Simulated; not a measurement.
# Quasiparticle gap of WSe2 (layers cut from the bulk crystal), part 2 of 2

How far does one-shot GW move the PBEsol gap of WSe2 (layers cut from the bulk crystal)?

PBEsol, then G0W0 on it, plane waves, PAW. Known limits of the many-body steps: not at the basis limit; coarse mesh for a sheet; no spin-orbit coupling.

So far: The starting structure; Relaxing the structure.

## 3. Bands along the symmetry lines

The cheap functional maps the bands first; the places of the edges decide which points the dearer methods must see.

This step: DFT, PBEsol, plane waves, PAW; PAW set soft_1.

The cell differs from the one that the last finished run ended in (c 46.900 → 42.300 Å).

The input, input.yaml:

```yaml
crystal:
  lattice:
    - [3.2356349144, 0.0, 0.0]
    - [-1.6178174572, 2.8021420333, 0.0]
    - [0.0, 0.0, 42.3]
  atoms:
    - { symbol: Se, position: [0.3333333333, 0.6666666667, 0.3868597119] }
    - { symbol: W, position: [0.6666666667, 0.3333333333, 0.4265890927] }
    - { symbol: Se, position: [0.3333333333, 0.6666666667, 0.4663329842] }
    - { symbol: Se, position: [0.6666666667, 0.3333333333, 0.5336670158] }
    - { symbol: W, position: [0.3333333333, 0.6666666667, 0.5734109073] }
    - { symbol: Se, position: [0.6666666667, 0.3333333333, 0.6131402881] }
  periodic: [true, true, false]
kpoints:
  mp_grid: { grid: [6, 6, 1] }
  band_path:
    path:
      - [0, 0, 0]
      - [0.5, 0, 0]
      - [0.3333333333333, 0.3333333333333, 0]
      - [0, 0, 0]
    npoints: 10
hamiltonian:
  xc: pbesol
  pseudopotentials: { kind: paw, paw: { folder: soft_1 }, xc_functional: pbe }
scf:
  occupations: { method: fermi_dirac, width: 0.02 }
  n_extra_bands: 6
output:
  eigenvalues: true
  forces: true
  stress: true
  write_density: true
  write_potential: true
  elf: true
  volumetric_format: npy
```

Launch:

```bash
$ dft run input.yaml --threads 2 --pin off --max-ram 92160MiB --backend cuda --events-out ev --progress --plain --runs-dir out --devices 1 --max-vram 13GiB
```

Numbers of over 12 decimals in the logs are rounded to 6 here.

Output:

```text
[...]
GPUs: using 1 of 1 available (devices: 1).
[...]
GPU FFT provider: cuFFT
GPU libraries: cuBLAS 13.8.2, cuFFT 12.4.0, cuSOLVER 12.3.4
Crystal: 6 atoms, lattice volume = 383.522 Å³
Basis set: ecut = 420 eV, 7641 PW (Γ), exchange–correlation on 48×48×576 points (8 copies of the dense FFT grid, shifted against one another)
Bands: 52, of which v1, the nominal top of the filled ones, is band 46 counted from 1 (45 counted from 0)
Symmetry: 12 space group operations
[...]
k-points: 7 of 36
[...]
GPU buffer pool allocated for 165888 grid points (all kernels)
[...]
SCF iter  10: F=-42215.496753 eV  HF=-42215.496753 eV  |F-HF|=2.99e-8  |Δ(HF+E_count)|=   1.89e-7  Δρ=2.55e-6  dr2=7.62e-8  ethr=1.09e-10  ⟨swp⟩=23.0  Hψ=4349  notcnv=0
SCF 1 converged in 10 iterations: F = -42215.496753 eV  dr2 = 7.62e-8
[...]
NSCF: frozen V_eff on 31 k-points
WARN: The input density's exchange-correlation potential varies sharply where the density is thin. Do not read a vacuum level from v_tot or v_xc, or from such a field of the output density. On a cell that repeats whose density bears no net charge and no dipole along the vacuum's axis use v_es (v_loc + v_h of the components); under efield.dipole_correction with no amplitude use v_es + v_field, which holds any external [...]
SCF converged after 10 iterations
Free energy (F): -42215.496753 eV
[...]
Internal energy: -42215.496753 eV  (E = F + TS)
E sigma→0 (E₀):  -42215.496753 eV
Fermi energy:    -4.312453 eV
[...]
--- Forces (eV/Å), atoms counted from 1 ---
  atom   1  Se     0.00000000     0.00000000    -0.09523706
  atom   2  W      0.00000000    -0.00000000    -0.09939931
  atom   3  Se    -0.00000000     0.00000000    -0.03545886
  atom   4  Se    -0.00000000    -0.00000000     0.03545886
  atom   5  W      0.00000000     0.00000000     0.09939931
  atom   6  Se    -0.00000000    -0.00000000     0.09523706
  max |Σ_I F_I| component: 1.50e-17 eV/Å
--- 2D stress c σ (N/m, compression-positive) ---
        4.130194       0.000000       0.000000
        0.000000       4.130194       0.000000
        0.000000       0.000000       0.000000
  P = ½ c Tr σ = 4.1302 N/m
--- Band table (eV; the first three rows and the last of 7) ---
  k-point 0: bands = [... 42 lower, -6.1883, -6.1883, -5.8266, -4.8569, -2.0388, -2.0388, -1.9512, -1.9512, ... 2 higher]
  k-point 1: bands = [... 42 lower, -6.5678, -6.2474, -5.8749, -5.5273, -3.0231, -2.7233, -2.4652, -2.4154, ... 2 higher]
  k-point 2: bands = [... 42 lower, -6.5323, -6.3368, -6.2626, -6.1231, -3.1172, -2.7351, -2.6855, -2.5799, ... 2 higher]
  k-point 6: bands = [... 42 lower, -7.4969, -7.4969, -5.2435, -5.0285, -3.2764, -3.2764, -2.8378, -1.9787, ... 2 higher]
```

It took 6.6 s on 1 × NVIDIA H100 80GB HBM3 (shared by 6 runs) with 2 threads of AMD EPYC 7R13 (Zen 3), shared host; peak memory 1.1 GiB; 5.8 s of CPU time.

This step gave:

```
filled bands                    : 46
gap                             : 1.125 eV
valence top at                  : Γ
conduction bottom at            : k = (0.167, 0.167, 0.000)
least direct gap                : 1.752 eV
cell height                     : 42.3 Å
thickness between outer atoms   : 9.572 Å
ionisation potential (top face) : 4.857 eV
electron affinity (top face)    : 3.732 eV
```

The gap is indirect, with the least direct gap 0.63 eV higher.

Electronic bands along the path, in eV, zero at the top of the highest nominally filled band:

```
point  band 43  band 44  band 45  band 46  band 47  band 48  band 49  band 50
    Γ    -1.33    -1.33    -0.97     0.00     2.82     2.82     2.91     2.91
    M    -1.39    -1.28    -1.15    -0.93     2.41     2.44     2.52     2.83
    K    -2.64    -2.64    -0.39    -0.17     1.58     1.58     2.02     2.88
    Γ    -1.33    -1.33    -0.97     0.00     2.82     2.82     2.91     2.91
```

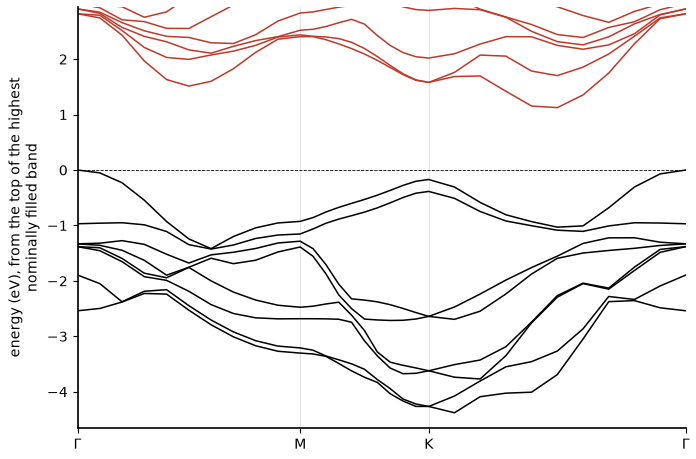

Electronic bands along the path; lines of filled and empty bands in two colours.

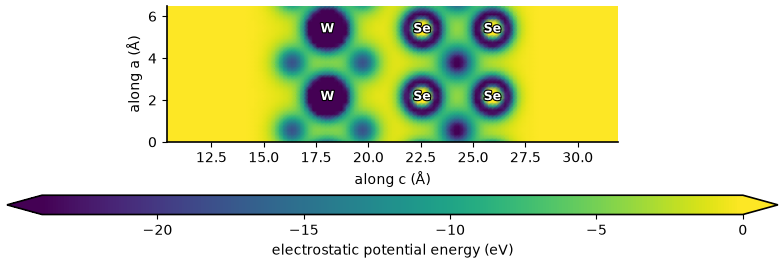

Electrostatic potential energy in the ca plane at fractional y = 0.333, with atoms of W and Se within 0.2 Å of it. With pseudopotentials it is smooth inside the atoms' cores, unlike the true potential. The far vacuum is left out of the map.

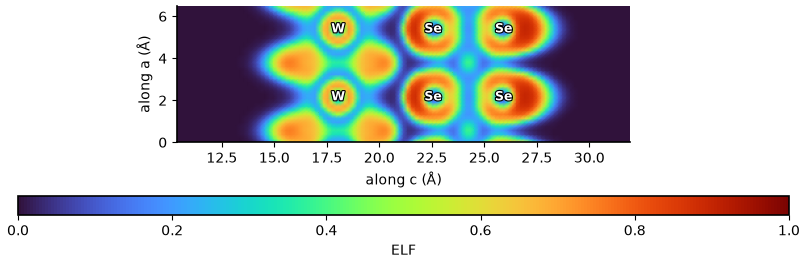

ELF in the ca plane at fractional y = 0.333, with atoms of W and Se within 0.2 Å of it. It is the smooth field of the valence electrons, not physical close to the nuclei. The far vacuum is left out of the map.

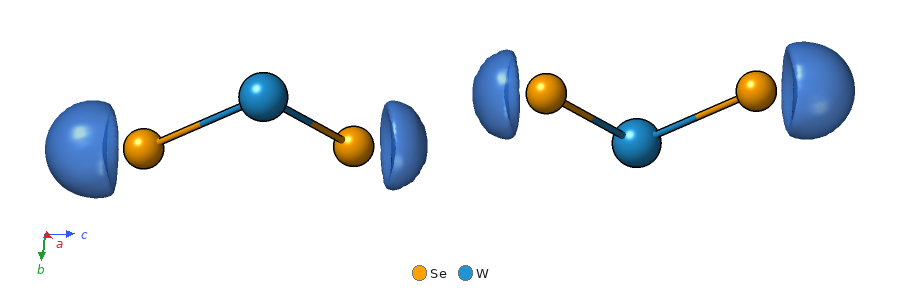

Surface of ELF = 0.82.

## 4. The quasiparticle correction

G0W0 replaces the xc potential by the self-energy, built once from these orbitals. Only a window of levels is corrected, while the sums run over the empty bands that the input names. This step takes PAW set soft_1 files.

This step: G0W0 on PBEsol, plane waves, PAW; PAW set soft_1.

input.yaml, the sections that differ from step 3:

```yaml
kpoints:
  mp_grid: { grid: [6, 6, 1] }
scf:
  occupations: { method: fixed }
  convergence: { dr2_threshold: 1.0e-10 }
gw:
  n_empty_bands: 510
  ecut_chi: 70.0
  qp_bands: [v2, c2]
  qp_kpoints: band_edges
  screening: { model: contour_deformation }
# crystal, hamiltonian: as in step 3
# output: removed
```

Output:

```text
GPUs: using 1 of 1 available (devices: 1).
[...]
GPU FFT provider: cuFFT
GPU libraries: cuBLAS 13.8.2, cuFFT 12.4.0, cuSOLVER 12.3.4
Crystal: 6 atoms, lattice volume = 383.522 Å³
Basis set: ecut = 420 eV, 7641 PW (Γ)
Bands: 56, of which v1, the nominal top of the filled ones, is band 46 counted from 1 (45 counted from 0)
Symmetry: 12 space group operations
[...]
k-points: 7 of 36
[...]
GPU buffer pool allocated for 165888 grid points (all kernels)
[...]
SCF iter  14: F=-42215.496775 eV  HF=-42215.496775 eV  |F-HF|=2.91e-10  |Δ(HF+E_count)|=  2.91e-11  Δρ=5.74e-8  dr2=4.84e-11  ethr=1.00e-12  ⟨swp⟩=2.3  Hψ=1013  notcnv=0
SCF 1 converged in 14 iterations: F = -42215.496775 eV  dr2 = 4.84e-11
[...]
the band table was solved once the SCF had ended and its energy, with any forces and stress, was formed, with the checks that follow a solve (2032 applications of the Hamiltonian). They found nothing against the state; the energy, forces and stress were not computed again (output.eigenvalues in the input reference)
[...]
G₀W₀ screening: q 1/7
[... further progress lines ...]
SCF converged after 14 iterations
Free energy (F): -42215.496775 eV
[...]
Internal energy: -42215.496775 eV  (E = F + TS)
E sigma→0 (E₀):  -42215.496775 eV
Fermi energy:    -4.856275 eV
[...]
--- Band table (eV; the first three rows and the last of 7) ---
  k-point 0: bands = [... 42 lower, -6.1876, -6.1876, -5.8259, -4.8563, -2.0382, -2.0382, -1.9505 (-1.9505°), -1.9505 (-1.9505°), ... 6 higher]
  k-point 1: bands = [... 42 lower, -6.5671, -6.2467, -5.8742, -5.5266, -3.0224, -2.7226, -2.4645, -2.4147, ... 6 higher]
  k-point 2: bands = [... 42 lower, -6.5316, -6.3361, -6.2619, -6.1224, -3.1165, -2.7344, -2.6848, -2.5792, ... 6 higher]
  k-point 6: bands = [... 42 lower, -7.4962, -7.4962, -5.2427, -5.0278, -3.2756, -3.2756, -2.8371, -1.9780, ... 6 higher]
  ° read free of the cell's end (the report's vacuum.weakly_bound_levels)
--- G₀W₀: contour deformation, 7 samples at zero and on the imaginary axis and 1 off it, 36 q-points, 510 empty bands' worth ---
  eigenvalues of the whole cell's RPA ε∞ on this k-mesh (on a slab, of 1 + 4πα/V) = 1.2591, 5.4552, 5.4552; static W/v taken at q = 0 is 0.341062
  gw.qp_kpoints: band_edges: 5 of 7 stored k-points solved, in 1 pass; an edge of the gap read off the rows below is read off those points alone
    valence top: of the k-points left out ik 3 came nearest to being solved in a further pass, in band 46 (counted from 1, as in the quasiparticle table): it holds the edge there only if its correction is more favourable than any solved in that band by at least 0.927 eV; those differ by 0.063 eV
    conduction bottom: of the k-points left out ik 2 came nearest to being solved in a further pass, in band 47 (counted from 1, as in the quasiparticle table): it holds the edge there only if its correction is more favourable than any solved in that band by at least 0.615 eV; those differ by 0.153 eV
    ik  band        ε_KS         Σx   Σc(E_QP)       V_xc       Z   E_QP_lin       E_QP  E_QP is
     0    45     -5.8259   -18.1269     1.1020   -16.9596  0.7396    -5.8913    -5.8911  root
     0    46     -4.8563   -19.1468     0.7027   -18.4926  0.7522    -4.8078    -4.8078  root
     0    47     -2.0382   -13.9758    -3.7828   -18.3606  0.7463    -1.4258    -1.4363  root
     0    48     -2.0382   -13.9758    -3.7828   -18.3606  0.7463    -1.4258    -1.4363  root
     1    45     -5.8742   -18.6959     1.1654   -17.4941  0.7389    -5.9106    -5.9105  root
     1    46     -5.5266   -19.0322     1.0051   -18.0432  0.7467    -5.5105    -5.5105  root
     1    47     -3.0224   -13.2079    -3.5727   -17.3004  0.7520    -2.4961    -2.5027  root
     1    48     -2.7226   -13.2747    -3.6771   -17.5025  0.7482    -2.1638    -2.1720  root
     4    45     -5.9419   -19.4378     1.2690   -18.1682  0.7370    -5.9425    -5.9425  root
     4    46     -5.8867   -19.5083     1.2717   -18.2356  0.7391    -5.8877    -5.8877  root
     4    47     -3.7314   -13.2888    -3.3510   -17.1296  0.7564    -3.2370    -3.2417  root
     4    48     -3.1542   -13.5248    -3.6111   -17.6885  0.7495    -2.5943    -2.6017  root
     5    45     -5.7200   -18.2643     1.0704   -17.1454  0.7440    -5.7685    -5.7685  root
     5    46     -5.5562   -18.6137     1.0044   -17.5952  0.7449    -5.5703    -5.5703  root
     5    47     -3.0904   -14.3978    -3.7258   -18.6821  0.7460    -2.5244    -2.5319  root
     5    48     -2.6369   -14.8973    -3.8929   -19.3791  0.7361    -2.0380    -2.0479  root
     6    45     -5.2427   -18.1768     0.6243   -17.5505  0.7454    -5.2447    -5.2447  root
     6    46     -5.0278   -18.5888     0.5215   -18.1153  0.7459    -4.9798    -4.9797  root
     6    47     -3.2756   -15.6061    -3.7307   -19.9791  0.7413    -2.6239    -2.6334  root
     6    48     -3.2756   -15.6061    -3.7307   -19.9791  0.7413    -2.6239    -2.6334  root
```

Wall time 32 s (1 × NVIDIA H100 80GB HBM3 (shared by 6 runs) with 2 threads); peak memory 2 GiB.

This step gave:

* bands summed: 556
* plane waves in the screening matrix: 501
* q-points in the mesh: 36
* G0W0 gap on the mesh: 1.566 eV
* k of the valence top: 0, 0, 0
* k of the conduction bottom: 0.1667, 0.1667, 0
* starting gap on the mesh: 1.125 eV
* Z at the valence top: 0.7522
* Z at the conduction bottom: 0.7564
* least direct G0W0 gap on the computed points: 2.346 eV

The gap on the mesh goes from 1.12 eV to 1.57 eV, a correction of +0.44 eV. Between the two edge states, bare exchange in place of the xc potential would open the gap by 4.49 eV, and correlation takes back 4.05 eV.

Limits: finite bands, cutoff and mesh; coarse mesh for a sheet; no spin-orbit coupling. v1 is the top filled band, c1 the lowest empty one. The levels before and after the correction (eV, zero at the valence-band top of each column):

```
           conduction bottom  valence top
Kohn-Sham               1.12         0.00
     G0W0               1.57         0.00
```

```
                        level  occupation  energy (eV)
Kohn-Sham                Γ v2           2       -0.970
Kohn-Sham                Γ v1           2        0.000
Kohn-Sham             Γ c1-c2           0        2.818
Kohn-Sham  (0.167 0.167 0) v2           2       -1.086
Kohn-Sham  (0.167 0.167 0) v1           2       -1.030
Kohn-Sham  (0.167 0.167 0) c1           0        1.125
Kohn-Sham  (0.167 0.167 0) c2           0        1.702
     G0W0                Γ v2           2       -1.083
     G0W0                Γ v1           2        0.000
     G0W0             Γ c1-c2           0        3.371
     G0W0  (0.167 0.167 0) v2           2       -1.135
     G0W0  (0.167 0.167 0) v1           2       -1.080
     G0W0  (0.167 0.167 0) c1           0        1.566
     G0W0  (0.167 0.167 0) c2           0        2.206
```

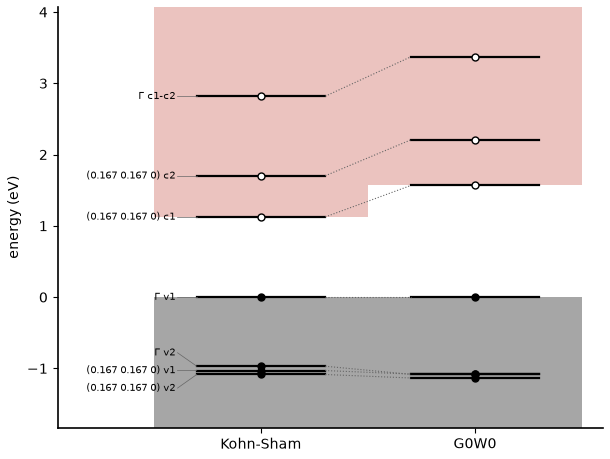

Levels before and after the correction. Shaded: valence and conduction bands. Filled marks are occupied levels, open marks empty ones.

How the two edges are built up, in eV (the quasiparticle level is the starting level plus Σx plus Σc less Vxc):

```
 run               edge  start      Σx     Σc     Vxc     Z     QP
G0W0        valence top  -4.86  -19.15   0.70  -18.49  0.75  -4.81
G0W0  conduction bottom  -3.73  -13.29  -3.35  -17.13  0.76  -3.24
```

## 5. Spin-orbit coupling

The many-body steps leave out spin-orbit coupling, so its effect is taken from a two-component run, with twice the bands.

This step: DFT, PBEsol with spin-orbit coupling, plane waves, PAW; PAW set soft_1.

input.yaml: that of step 4 with these lines changed.

```diff
@@ -15,13 +15,21 @@
   mp_grid: { grid: [6, 6, 1] }
+  band_path:
+    path:
+      - [0.0, 0.0, 0.0]
+      - [0.5, 0.0, 0.0]
+      - [0.3333333333, 0.3333333333, 0.0]
+      - [0.1666666667, 0.1666666667, 0.0]
+    npoints: 1
 hamiltonian:
   xc: pbesol
-  pseudopotentials: { kind: paw, paw: { folder: soft_1 }, xc_functional: pbe }
+  pseudopotentials: { kind: paw_fr, paw: { folder: soft_1 }, xc_functional: pbe }
 scf:
-  occupations: { method: fixed }
-  convergence: { dr2_threshold: 1.0e-10 }
-gw:
-  n_empty_bands: 510
-  ecut_chi: 70.0
-  qp_bands: [v2, c2]
-  qp_kpoints: band_edges
-  screening: { model: contour_deformation }
+  occupations: { method: fermi_dirac, width: 0.02 }
+  n_extra_bands: 12
+magnetization:
+  noncollinear: true
+  spin_orbit: true
+output:
+  eigenvalues: true
+  forces: true
+  stress: true
```

Output:

```text
[...]
GPUs: using 1 of 1 available (devices: 1).
[...]
non-collinear run that drives no moment, with spin-orbit: no starting moment large enough to seed its density (crystal.atoms[].spin), no starting occupations that ask for one, no magnetisation constraint and no magnetic field, so the semilocal B_xc is pinned to zero
[...]
GPU FFT provider: cuFFT
GPU libraries: cuBLAS 13.8.2, cuFFT 12.4.0, cuSOLVER 12.3.4
Crystal: 6 atoms, lattice volume = 383.522 Å³
Basis set: ecut = 420 eV, 7641 PW (Γ), exchange–correlation on 48×48×576 points (8 copies of the dense FFT grid, shifted against one another)
Bands: 104, of which v1, the nominal top of the filled ones, is band 92 counted from 1 (91 counted from 0)
Symmetry: 12 space group operations + 12 with time reversal
[...]
k-points: 7 of 36
Projection manifold: j_resolved (fully-relativistic pseudo-atomic orbitals)
[...]
GPU buffer pool allocated for 165888 grid points (all kernels)
[...]
SCF iter   1: F=—  HF=-42265.130888 eV  |F-HF|=—  |Δ(HF+E_count)|=         —  Δρ=1.94e-2  dr2=2.50e0  dr2_m=0.00e0 (ungated)  ethr=2.76e-3  |M|=0.00e0 ∫|m|=0.00e0 μB  |m|>n=0.0e0 m-floor=0.0e0 τ_xc=0.0e0  β_m=0.30  ⟨swp⟩=2.0  Hψ=2736  notcnv=0
[...]
spin=Noncollinear: Resta preconditioning applied to the charge; magnetization (m_x, m_y, m_z) channels mix plain (no charge-response kernel on spin).
[...]
Absolute magnetization: 0.0000 μB (∫|m|)
  site 0: m = (+0.0000, +0.0000, +0.0000) μB, |m| = 0.0000 μB  (R = 1.04 Å)
  site 1: m = (+0.0000, +0.0000, +0.0000) μB, |m| = 0.0000 μB  (R = 1.04 Å)
  site 2: m = (+0.0000, +0.0000, +0.0000) μB, |m| = 0.0000 μB  (R = 1.04 Å)
  site 3: m = (+0.0000, +0.0000, +0.0000) μB, |m| = 0.0000 μB  (R = 1.04 Å)
  site 4: m = (+0.0000, +0.0000, +0.0000) μB, |m| = 0.0000 μB  (R = 1.04 Å)
  site 5: m = (+0.0000, +0.0000, +0.0000) μB, |m| = 0.0000 μB  (R = 1.04 Å)
Free energy (F): -42264.387894 eV
[...]
Internal energy: -42264.387894 eV  (E = F + TS)
E sigma→0 (E₀):  -42264.387894 eV
Fermi energy:    -4.284570 eV
[...]
--- Forces (eV/Å), atoms counted from 1 ---
  atom   1  Se     0.00000000     0.00000000    -0.10540238
  atom   2  W      0.00000000    -0.00000000    -0.10050130
  atom   3  Se     0.00000000     0.00000000    -0.02185087
  atom   4  Se     0.00000000    -0.00000000     0.02185087
  atom   5  W      0.00000000     0.00000000     0.10050130
  atom   6  Se    -0.00000000    -0.00000000     0.10540238
  max |Σ_I F_I| component: 1.39e-17 eV/Å
--- 2D stress c σ (N/m, compression-positive) ---
        4.096726       0.000000       0.000000
        0.000000       4.096726       0.000000
        0.000000       0.000000       0.000000
  P = ½ c Tr σ = 4.0967 N/m
--- Band table (eV; the first three rows and the last of 7) ---
  k-point 0: bands = [... 88 lower, -5.7018, -5.7018, -4.7969, -4.7969, -2.1872, -2.1872, -2.1186, -2.1186, ... 8 higher]
  k-point 1: bands = [... 88 lower, -5.8114, -5.8114, -5.4808, -5.4808, -3.0216, -3.0216, -2.7315, -2.7315, ... 8 higher]
  k-point 2: bands = [... 88 lower, -6.1537, -6.1537, -6.0299, -6.0299, -3.1433, -3.1433, -2.7980, -2.7980, ... 8 higher]
  k-point 6: bands = [... 88 lower, -5.3630, -5.3630, -4.8782, -4.8782, -3.3558, -3.3558, -3.2772, -3.2772, ... 8 higher]
[key lines of the parts left out:]
SCF converged after 11 iterations
Magnetization: |M| = 0.0000 μB,  M = (+0.0000, +0.0000, +0.0000) μB
```

Elapsed: 13 s, on 1 × NVIDIA H100 80GB HBM3 (shared by 6 runs) with 2 threads; peak memory 1.2 GiB; 12 s of CPU time.

Numbers from this step:

```yaml
gap: 1.060 eV
valence_top_at: Γ
conduction_bottom_at: k = (0.167, 0.167, 0.000)
least_direct_gap: 1.522 eV
cell_height: 42.3 Å
thickness_between_outer_atoms: 9.572 Å
ionisation_potential_top_face: 4.797 eV
electron_affinity_top_face: 3.737 eV
```

The gap stands −0.07 eV against PBEsol.

With spin-orbit coupling the PBEsol gap goes from 1.125 eV to 1.060 eV, a change of −0.065 eV, read at the same corners and edge points and on the mesh. Added to the G0W0 gap, 1.566 eV, it gives 1.501 eV.

## 6. Results

```yaml
pbesol_gap: 1.12 eV, indirect
g0w0_gap_on_the_mesh: 1.57 eV, from k = Γ to k = (0.167, 0.167, 0.000)
with_the_spin_orbit_change: 1.50 eV
gw_settings: 6×6×1 mesh, 510 empty bands, screening to 70 eV, PAW set soft_1 files
known_limits: not at the basis limit; coarse mesh for a sheet
```

The correction moves the gap on the mesh from 1.12 eV to 1.57 eV (+0.44 eV): the valence edge shifts by +0.05 eV and the conduction edge by +0.49 eV on the run's own scale; in a sheet such absolute shifts are far from their band limit. Z is 0.75 and 0.76 at the edges, as usual for well-defined quasiparticles. The GW step took 32 s, about 4.8 times the 6.6 s of the PBEsol step. The run is at finite bands, cutoff and mesh; with a second rung (250 bands and 38 eV gave 1.50 eV, 556 bands and 70 eV 1.57 eV), a line in one over the bands estimates the limit at 1.62 eV on this mesh. The mesh in the plane is coarse for a sheet; gap and any exciton binding can still move on denser ones.

[Paths, hosts, dates, memory and timing lines, banners, echoed tables and standing remarks are left out of the program output.]

[Logs are printed without paths, hosts, clocks, repeated set-up lines and the standing remarks that a program may print on its own settings, such as how far it seeks lower states.]

[Runs of the session that timed out or met a known fault of the program may be left out.]

[Cells called generated may have been cut or substituted from an entry of the Crystallography Open Database or the Materials Project.]

[Hosts, paths, dates, database ids (printed as entryN), source tags and the programs' standing remarks are cut or masked in the printed files.]
